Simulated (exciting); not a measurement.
# Electron–core-hole interaction in the Zr L₃ spectrum of ZrO2, part 2 of 3

Aim: the Zr L₃ absorption edge of ZrO2 with the electron–hole interaction treated explicitly, and what each term of the kernel does.

exciting sodium; X-ray absorption, core-level Bethe-Salpeter equation, exchange and statically screened direct term, Tamm-Dancoff, all-electron LAPW+lo PBEsol.

So far. Step 3 (A richer basis for the empty states): Against the first ground state the total energy moves by -8 meV an atom and the gap by 0.00 eV.

## 4. Screening, kernels and BSE for Zr atom 1

The absorber has 2 O at 2.05 Å, 3 O at 2.15 Å, 1 O at 2.24 Å and 1 O at 2.27 Å (7-fold, site symmetry 1).

input.xml reads:

```
<input>
  <title>ZrO2</title>
  <structure speciespath="." autormt="false" epslat="1.0e-5">
    <crystal>
      <basevect>9.7296328961 0.0000000000 0.0000000000</basevect>
      <basevect>0.0000000000 9.8309222163 0.0000000000</basevect>
      <basevect>-1.6020376284 0.0000000000 9.9308107854</basevect>
    </crystal>
    <species speciesfile="Zr.xml" rmt="2.183">
      <atom coord="0.2762000000 0.4603000000 0.7090000000"/>
      <atom coord="0.7238000000 0.9603000000 0.7910000000"/>
      <atom coord="0.7238000000 0.5397000000 0.2910000000"/>
      <atom coord="0.2762000000 0.0397000000 0.2090000000"/>
    </species>
    <species speciesfile="O.xml" rmt="1.583">
      <atom coord="0.0694000000 0.1685000000 0.8463000000"/>
      <atom coord="0.9306000000 0.6685000000 0.6537000000"/>
      <atom coord="0.9306000000 0.8315000000 0.1537000000"/>
      <atom coord="0.0694000000 0.3315000000 0.3463000000"/>
      <atom coord="0.4490000000 0.7441000000 0.9792000000"/>
      <atom coord="0.5510000000 0.2441000000 0.5208000000"/>
      <atom coord="0.5510000000 0.2559000000 0.0208000000"/>
      <atom coord="0.4490000000 0.7559000000 0.4792000000"/>
    </species>
  </structure>
  <groundstate do="skip" xctype="GGA_PBE_SOL" ngridk="3 3 3" rgkmax="6.5" gmaxvr="14" nempty="8" swidth="0.001" maxscl="100" epsengy="1e-5"/>
  <xs xstype="BSE" ngridk="3 2 2" ngridq="3 2 2" vkloff="0.097 0.273 0.493" rgkmax="6.5" nempty="71" gqmax="3" lmaxapwwf="5" lmaxemat="3" broad="0.02903" tevout="true">
    <energywindow intv="79.287 80.904" points="439"/>
    <screening screentype="full" nempty="103"/>
    <BSE xas="true" xasspecies="1" xasatom="1" xasedge="L3" bsetype="singlet" nstlxas="1 67"/>
    <qpointset>
      <qpoint>0 0 0</qpoint>
    </qpointset>
    <plan>
      <doonly task="xsgeneigvec"/>
      <doonly task="writepmatxs"/>
      <doonly task="scrgeneigvec"/>
      <doonly task="scrwritepmat"/>
      <doonly task="screen"/>
      <doonly task="scrcoulint"/>
    </plan>
  </xs>
</input>
```

input.xml for the exchange start (cutoff and plan only) reads:

```
  gqmax="2"
  <plan>
    <doonly task="exccoulint"/>
  </plan>
```

input.xml for the last start (plan only) reads:

```
  <plan>
    <doonly task="bse"/>
  </plan>
```

Run with:

```console
OMP_NUM_THREADS=1 mpirun -n 2 exciting
OMP_NUM_THREADS=1 mpirun -n 2 exciting
OMP_NUM_THREADS=2 exciting
```

Numbers of over 12 decimals in the logs are rounded to 6 here.

Log:

```text
| EXCITING SODIUM started for task xsgeneigvec ( 301)                          =
One-shot GS runs for BSE calculations
One-shot GS runs for k+qmt/2 grids
Info(xsgeneigvec): Generating eigenvectors for Q-point      1
Info(xsgeneigvec): Generation of eigenvectors finished
| EXCITING SODIUM started for task writepmatxs ( 320)                          =
Info(writepmatxs): Momentum matrix elements finished
| EXCITING SODIUM started for task scrgeneigvec ( 401)                         =
One-shot GS runs for BSE calculations
One-shot GS runs for k+qmt/2 grids
Info(xsgeneigvec): Generating eigenvectors for Q-point      1
Using screening GS parameters.
Info(xsgeneigvec): Generation of eigenvectors finished
| EXCITING SODIUM started for task scrwritepmat ( 420)                         =
Info(writepmatxs): Momentum matrix elements finished
Info(scrwritepmat): Momentum matrix elements for screening finished
| EXCITING SODIUM started for task screen ( 430)                               =
Info(screenlauncher): Calculating screening for unshifted q-grid.
Info(screenlauncher): Number of q points:       8
Info(screenlauncher): lowest (partially)  unoccupied state:     49
Info(screenlauncher): highest (partially) occupied state  :     48
Info(screenlauncher): number of occupied states considered:   48
Info(screenlauncher): number of unoccupied states considered:  104
Info(screenlauncher): Starting loop over q-points
Info(screenlauncher): Screening for unshifted q-grid finished
Info(screenlauncher): Screening finished
| EXCITING SODIUM started for task scrcoulint ( 440)                           =
Info(scrcoulintlauncher): Setting up screened Coulomb interaction matrix W.
Info(scrcoulintlauncher): Using momentum transfer vectors from list :   1 to  1
Info(scrcoulintlauncher): Calculating screened Coulomb interaction matrix W
Info(scrcoulintlauncher): Momentum transfer list index: iqmt=  1
Info(scrcoulintlauncher): Momentum transfer: vqmtl=   0.000   0.000   0.000
Info(scrcoulintlauncher): Calculating RR block of W
Info(scrcoulint): Inspecting occupations...
Info(setranges_modxs): Number of non-reduced k-points:       12
Info(setranges_modxs): Number of states considered:      120
Info(setranges_modxs): Number of (partially) occupied states:       28
Info(setranges_modxs): Highest (partially) occupied states:       48
Info(setranges_modxs): Number of (partially) unoccupied states:       72
Info(setranges_modxs): Lowest (partially) unoccupied states:       49
Info(scrcoulint): Selecting transitions...
Info(select_transitions): Inspecting transitions in the  band interval:
  lowest occupied state:   7
  highest occupied state:  10
  lowest unoccupied state:  49
  highest unoccupied state: 115
  Opening gap with a scissor of:      0.000/H      0.000/eV
Info(select_transitions): Number of participating transitions:    3216
Info(scrcoulint): Size of file SCCLI will be about     0.083480 GB
Info(scrcoulint): Using q-grid
Info(scrcoulint): Number of reduced q-points:      8
Info(scrcoulint): Number of non-reduced q-points:     12
Info(scrcoulint): Calculating W(G1,G2,qr) fourier coefficients
Info(scrcoulint): Calculating W matrix elements
Info(scrcoulintlauncher): Screened coulomb interaction finished for iqmt=   1
| EXCITING SODIUM started for task exccoulint ( 441)                           =
Info(exccoulintlauncher): Setting up exchange interaction matrix V.
Info(exccoulintlauncher): Using momentum transfer vectors from list :   1 to  1
Info(exccoulintlauncher):Calculating exchange interaction matrix V
Info(exccoulintlauncher): Momentum transfer list index: iqmt=  1
Info(exccoulintlauncher): Momentum transfer: vqmtl=   0.000   0.000   0.000
Info(exccoulintlauncher): Calculating RR block of V
Info(exccoulint): Inspecting occupations...
Info(setranges_modxs): Number of non-reduced k-points:       12
Info(setranges_modxs): Number of states considered:      120
Info(setranges_modxs): Number of (partially) occupied states:       28
Info(setranges_modxs): Highest (partially) occupied states:       48
Info(setranges_modxs): Number of (partially) unoccupied states:       72
Info(setranges_modxs): Lowest (partially) unoccupied states:       49
Info(exccoulint): Selecting transitions...
Info(select_transitions): Inspecting transitions in the  band interval:
  lowest occupied state:   7
  highest occupied state:  10
  lowest unoccupied state:  49
  highest unoccupied state: 115
  Opening gap with a scissor of:      0.000/H      0.000/eV
Info(select_transitions): Number of participating transitions:    3216
Info(exccoulint): Size of file EXCLI will be about     0.083480 GB
Info(exccoulint): Generating plane wave matrix elements for momentum transfer iqmt=   1
  Timing (in seconds)	   :     767.677
Info(exccoulint): Generating V matrix elements
Info(exccoulint): Zeroing Coulomb potential at G+qmt index:  1
Info(exccoulintlauncher): Exchange interaction finished for iqmt=   1
| EXCITING SODIUM started for task bse ( 445)                                  =
Info(bselauncher): Init time:    1.152075
Info(bselauncher): Setting up and diagonalizing BSE Hamiltonian.
Info(bselauncher): Using momentum transfer vectors from list :   1 to  1
Info(bselauncher): Distributing qmt-points over   1 processes.
Info(bselauncher): BSE type: singlet
Info(bselauncher): Momentum transfer list index: iqmt=  1
Info(bselauncher): Momentum transfer: vqmtl=   0.000   0.000   0.000
Info(bse): Inspecting occupations...
Info(setranges_modxs): Number of non-reduced k-points:       12
Info(setranges_modxs): Number of states considered:      120
Info(setranges_modxs): Number of (partially) occupied states:       28
Info(setranges_modxs): Highest (partially) occupied states:       48
Info(setranges_modxs): Number of (partially) unoccupied states:       72
Info(setranges_modxs): Lowest (partially) unoccupied states:       49
Info(select_transitions): Inspecting transitions in the  band interval:
  lowest occupied state:   7
  highest occupied state:  10
  lowest unoccupied state:  49
  highest unoccupied state: 115
  Opening gap with a scissor of:      0.000/H      0.000/eV
Info(select_transitions): Number of participating transitions:    3216
Info(bse): Selecting transitions...
Info(bse):bsegap (eV):  2169.496669
Info(bse): Assembling BSE matrix
  RR/RA blocks of global BSE-Hamiltonian:
  Size of the Hamiltonian:    3216
  Number of k-points:      12
  Distributing matrix to   1 processes
  Local matrix shape   3216 x  3216
Info(bse): max local RAM needed for BSE matrices ~     0.154118 GB
Info(setup_bse_block): Setting up RR part of hamiltonian
Info(setup_bse_block): Singlet spin state
Info(bse): Diagonalizing RR Hamiltonian (TDA)
Info(bse): Invoking Lapack routine ZHEEVR
      3216 eigen solutions found in the interval:
         i1=       1 i2=    3216
Info(bse): Writing excition energies and oscillator strengths to text file.
Info(makespectrum_dist): Making spectrum using formula for coupling with time reversed AR basis.
Info(makespectrum_dist): Using formalism for vanishing momentum transfer.
Info(writederived): Writing quantities derived from the macroscopic dielectric function.
Info(bselauncher): Spectrum finished for iqmt=  1
Info(bselauncher): All done for BSE type singlet
```

Run time: 28 min. Hardware: 2 MPI ranks of Arm Neoverse V1, shared host.

Wall time by task: xsgeneigvec 34 s, writepmatxs 14 s, scrgeneigvec 33 s, scrwritepmat 12 s, screen 7.1 min, scrcoulint 5.6 min, exccoulint 13 min, bse 33 s.

The Zr L₃ spectrum of Zr atom 1 (energy from the Kohn–Sham onset, core level to the lowest empty state found on the meshes used, 2169.50 eV; the shifted mesh sets it, since it comes nearer the band minimum than the ground-state mesh; Im ε scaled to the maximum of the singlet run; cut below the end of the band set):

```
E (eV)  isotropic  ε ∥ x  ε ∥ y  ε ∥ z
  -9.0       0.03   0.03   0.03   0.03
  -8.0       0.04   0.04   0.04   0.04
  -7.0       0.06   0.06   0.06   0.05
  -6.0       0.09   0.10   0.09   0.09
  -5.0       0.18   0.19   0.18   0.17
  -4.0       0.48   0.53   0.47   0.44
  -3.0       1.00   1.00   0.99   0.99
  -2.0       0.88   0.74   0.84   1.05
  -1.0       0.92   0.92   0.93   0.91
   0.0       0.52   0.56   0.56   0.45
   1.0       0.28   0.29   0.30   0.25
   2.0       0.17   0.17   0.18   0.15
   3.0       0.12   0.12   0.12   0.11
   4.0       0.09   0.10   0.09   0.08
   5.0       0.07   0.07   0.07   0.07
   6.0       0.06   0.07   0.06   0.07
   7.0       0.06   0.07   0.05   0.06
   8.0       0.06   0.07   0.06   0.06
   9.0       0.07   0.07   0.07   0.07
  10.0       0.07   0.07   0.07   0.07
  11.0       0.07   0.07   0.08   0.07
  12.0       0.07   0.07   0.08   0.08
  13.0       0.08   0.07   0.08   0.08
  14.0       0.09   0.08   0.09   0.09
  15.0       0.08   0.08   0.09   0.09
  16.0       0.08   0.08   0.08   0.08
  17.0       0.07   0.07   0.08   0.07
  18.0       0.07   0.07   0.07   0.07
  19.0       0.06   0.07   0.06   0.06
  20.0       0.06   0.07   0.06   0.06
  21.0       0.06   0.07   0.05   0.05
  22.0       0.06   0.06   0.05   0.05
```

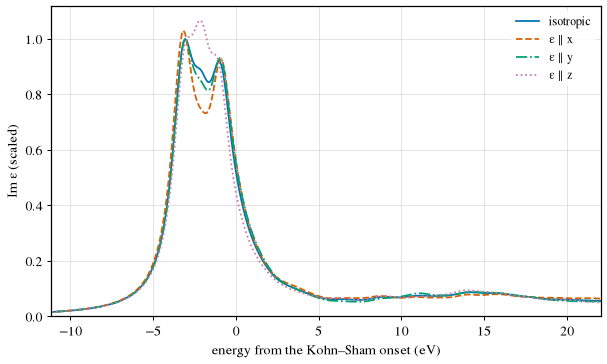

The Zr L₃ edge of Zr atom 1.

Maxima (height): -3.1 eV (1.00) and -1.1 eV (0.92).

The Hamiltonian has 3216 rows. The lowest groups of eigenvalues and the brightest ones, on the scale above. Core spinors bring spin-forbidden partners, so dark means forbidden by spin or by symmetry, and the shifted mesh splits states that symmetry would keep together:

```
energy (eV)  states within 10 meV  relative strength
     -3.248                     2               1.00
     -3.231                     2               0.35
     -3.107                     2               0.90
     -3.091                     2               0.31
     -2.114                     2               0.95
     -2.098                     2               0.33
     -1.027                     2               0.86
     -0.819                     2               0.70
```

## 5. Independent particles

Edit input.xml of step 4 so:

```diff
@@ -29,3 +29,3 @@
     <screening screentype="full" nempty="103"/>
-    <BSE xas="true" xasspecies="1" xasatom="1" xasedge="L3" bsetype="singlet" nstlxas="1 67"/>
+    <BSE xas="true" xasspecies="1" xasatom="1" xasedge="L3" bsetype="IP" nstlxas="1 67"/>
     <qpointset>
@@ -34,8 +34,3 @@
     <plan>
-      <doonly task="xsgeneigvec"/>
-      <doonly task="writepmatxs"/>
-      <doonly task="scrgeneigvec"/>
-      <doonly task="scrwritepmat"/>
-      <doonly task="screen"/>
-      <doonly task="scrcoulint"/>
+      <doonly task="bse"/>
     </plan>
```

Run with:

```console
OMP_NUM_THREADS=2 exciting
```

Log:

```text
| EXCITING SODIUM started for task bse ( 445)                                  =
Info(bselauncher): Init time:    1.155169
Info(bselauncher): Setting up and diagonalizing BSE Hamiltonian.
Info(bselauncher): Using momentum transfer vectors from list :   1 to  1
Info(bselauncher): Distributing qmt-points over   1 processes.
Info(bselauncher): BSE type: IP
Info(bselauncher): Momentum transfer list index: iqmt=  1
Info(bselauncher): Momentum transfer: vqmtl=   0.000   0.000   0.000
Info(bse): Inspecting occupations...
Info(setranges_modxs): Number of non-reduced k-points:       12
[...]
highest unoccupied state: 115
  Opening gap with a scissor of:      0.000/H      0.000/eV
Info(select_transitions): Number of participating transitions:    3216
Info(bse): Selecting transitions...
Info(bse):bsegap (eV):  2169.496669
Info(bse): IP requested, nothing much to do
Info(bse): Writing excition energies and oscillator strengths to text file.
Info(makespectrum_dist): Making spectrum using formula for coupling with time reversed AR basis.
Info(makespectrum_dist): Using formalism for vanishing momentum transfer.
Info(writederived): Writing quantities derived from the macroscopic dielectric function.
Info(bselauncher): Spectrum finished for iqmt=  1
Info(bselauncher): All done for BSE type IP
```

Elapsed: 3 s, on 2 threads.

Maxima (height): 1.9 eV (0.68) and 16.9 eV (0.13). Against the singlet run the r.m.s. difference is 106 %. Moving the earlier curve by +4.8 eV leaves 29 %. The highest maximum lies at 1.9 eV (0.68), against -3.1 eV (1.00).

## 6. Exchange alone

Edit input.xml of step 5 so:

```diff
@@ -29,3 +29,3 @@
     <screening screentype="full" nempty="103"/>
-    <BSE xas="true" xasspecies="1" xasatom="1" xasedge="L3" bsetype="IP" nstlxas="1 67"/>
+    <BSE xas="true" xasspecies="1" xasatom="1" xasedge="L3" bsetype="RPA" nstlxas="1 67"/>
     <qpointset>
```

Run with:

```console
OMP_NUM_THREADS=2 exciting
```

Log:

```text
| EXCITING SODIUM started for task bse ( 445)                                  =
Info(bselauncher): Init time:    1.211066
Info(bselauncher): Setting up and diagonalizing BSE Hamiltonian.
Info(bselauncher): Using momentum transfer vectors from list :   1 to  1
Info(bselauncher): Distributing qmt-points over   1 processes.
Info(bselauncher): BSE type: RPA
Info(bselauncher): Momentum transfer list index: iqmt=  1
Info(bselauncher): Momentum transfer: vqmtl=   0.000   0.000   0.000
Info(bse): Inspecting occupations...
Info(setranges_modxs): Number of non-reduced k-points:       12
[...]
Info(setup_bse_block): Setting up RR part of hamiltonian
Info(setup_bse_block): Using RPA approximation
Info(bse): Diagonalizing RR Hamiltonian (TDA)
Info(bse): Invoking Lapack routine ZHEEVR
      3216 eigen solutions found in the interval:
         i1=       1 i2=    3216
Info(bse): Writing excition energies and oscillator strengths to text file.
Info(makespectrum_dist): Making spectrum using formula for coupling with time reversed AR basis.
Info(makespectrum_dist): Using formalism for vanishing momentum transfer.
Info(writederived): Writing quantities derived from the macroscopic dielectric function.
Info(bselauncher): Spectrum finished for iqmt=  1
Info(bselauncher): All done for BSE type RPA
```

The job ended after 34 s (2 threads).

Maxima (height): 1.9 eV (0.68) and 16.9 eV (0.13). The spectrum is that of the independent-particle run within 1 %.

## 7. A changed run

In this try the input is made faulty on purpose, to show what that does.

Edit input.xml of step 6 so:

```diff
@@ -26,6 +26,6 @@
   <groundstate do="skip" xctype="GGA_PBE_SOL" ngridk="3 3 3" rgkmax="6.5" gmaxvr="14" nempty="8" swidth="0.001" maxscl="100" epsengy="1e-5"/>
-  <xs xstype="BSE" ngridk="3 2 2" ngridq="3 2 2" vkloff="0.097 0.273 0.493" rgkmax="6.5" nempty="71" gqmax="3" lmaxapwwf="5" lmaxemat="3" broad="0.02903" tevout="true">
+  <xs xstype="BSE" ngridk="3 2 2" ngridq="3 2 2" vkloff="0.097 0.273 0.493" rgkmax="6.5" nempty="5" gqmax="3" lmaxapwwf="5" lmaxemat="3" broad="0.02903" tevout="true">
     <energywindow intv="79.287 80.904" points="439"/>
     <screening screentype="full" nempty="103"/>
-    <BSE xas="true" xasspecies="1" xasatom="1" xasedge="L3" bsetype="RPA" nstlxas="1 67"/>
+    <BSE xas="true" xasspecies="1" xasatom="1" xasedge="L3" bsetype="singlet" nstlxas="1 1"/>
     <qpointset>
@@ -34,3 +34,4 @@
     <plan>
-      <doonly task="bse"/>
+      <doonly task="writepmatxs"/>
+      <doonly task="scrcoulint"/>
     </plan>
```

input.xml for the exchange start (cutoff and plan only) reads:

```
  gqmax="2"
  <plan>
    <doonly task="exccoulint"/>
  </plan>
```

input.xml for the last start (plan only) reads:

```
  <plan>
    <doonly task="bse"/>
  </plan>
```

Run with:

```console
OMP_NUM_THREADS=1 mpirun -n 2 exciting
OMP_NUM_THREADS=1 mpirun -n 2 exciting
OMP_NUM_THREADS=2 exciting
```

Log:

```text
| EXCITING SODIUM started for task writepmatxs ( 320)                          =
Info(writepmatxs): Momentum matrix elements finished
| EXCITING SODIUM started for task scrcoulint ( 440)                           =
Info(scrcoulintlauncher): Setting up screened Coulomb interaction matrix W.
Info(scrcoulintlauncher): Using momentum transfer vectors from list :   1 to  1
Info(scrcoulintlauncher): Calculating screened Coulomb interaction matrix W
Info(scrcoulintlauncher): Momentum transfer list index: iqmt=  1
[...]
Info(setup_bse_block): Setting up RR part of hamiltonian
Info(setup_bse_block): Singlet spin state
Info(bse): Diagonalizing RR Hamiltonian (TDA)
Info(bse): Invoking Lapack routine ZHEEVR
        48 eigen solutions found in the interval:
         i1=       1 i2=      48
Info(bse): Writing excition energies and oscillator strengths to text file.
Info(makespectrum_dist): Making spectrum using formula for coupling with time reversed AR basis.
Info(makespectrum_dist): Using formalism for vanishing momentum transfer.
Info(writederived): Writing quantities derived from the macroscopic dielectric function.
Info(bselauncher): Spectrum finished for iqmt=  1
Info(bselauncher): All done for BSE type singlet
```

Wall time 2.5 min (2 MPI ranks).

The input has a fault: far too few conduction bands in the BSE. Against the singlet run the r.m.s. difference is 97 %. The highest maximum lies at -0.8 eV (0.07), against -3.1 eV (1.00). The first bright state moves from -3.25 to -0.90 eV. Transitions to the missing bands are absent and can't mix into the lines that are left.

```csv
E (eV),first run,this run
-9.0,0.03,0.00
-8.0,0.04,0.00
-7.0,0.06,0.00
-6.0,0.09,0.00
-5.0,0.18,0.00
-4.0,0.48,0.00
-3.0,1.00,0.01
-2.0,0.88,0.02
-1.0,0.92,0.06
0.0,0.52,0.04
1.0,0.28,0.01
2.0,0.17,0.01
3.0,0.12,0.00
4.0,0.09,0.00
5.0,0.07,0.00
6.0,0.06,0.00
7.0,0.06,0.00
8.0,0.06,0.00
9.0,0.07,0.00
10.0,0.07,0.00
11.0,0.07,0.00
12.0,0.07,0.00
13.0,0.08,0.00
14.0,0.09,0.00
15.0,0.08,0.00
16.0,0.08,0.00
17.0,0.07,0.00
18.0,0.07,0.00
19.0,0.06,0.00
20.0,0.06,0.00
21.0,0.06,0.00
22.0,0.06,0.00
```

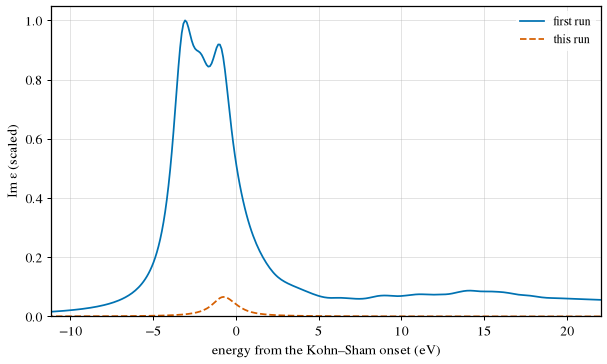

This run beside the first singlet run.

(Part 2 of 3 ends here.)

[Banner, clock and machine lines of the logs are left out without a mark of their own.]

[Logs are printed without paths, hosts, clocks, repeated set-up lines and the standing remarks that a program may print on its own settings, such as how far it seeks lower states.]

[Hosts, paths, dates, database ids (printed as entryN), source tags and the programs' standing remarks are cut or masked in the printed files.]
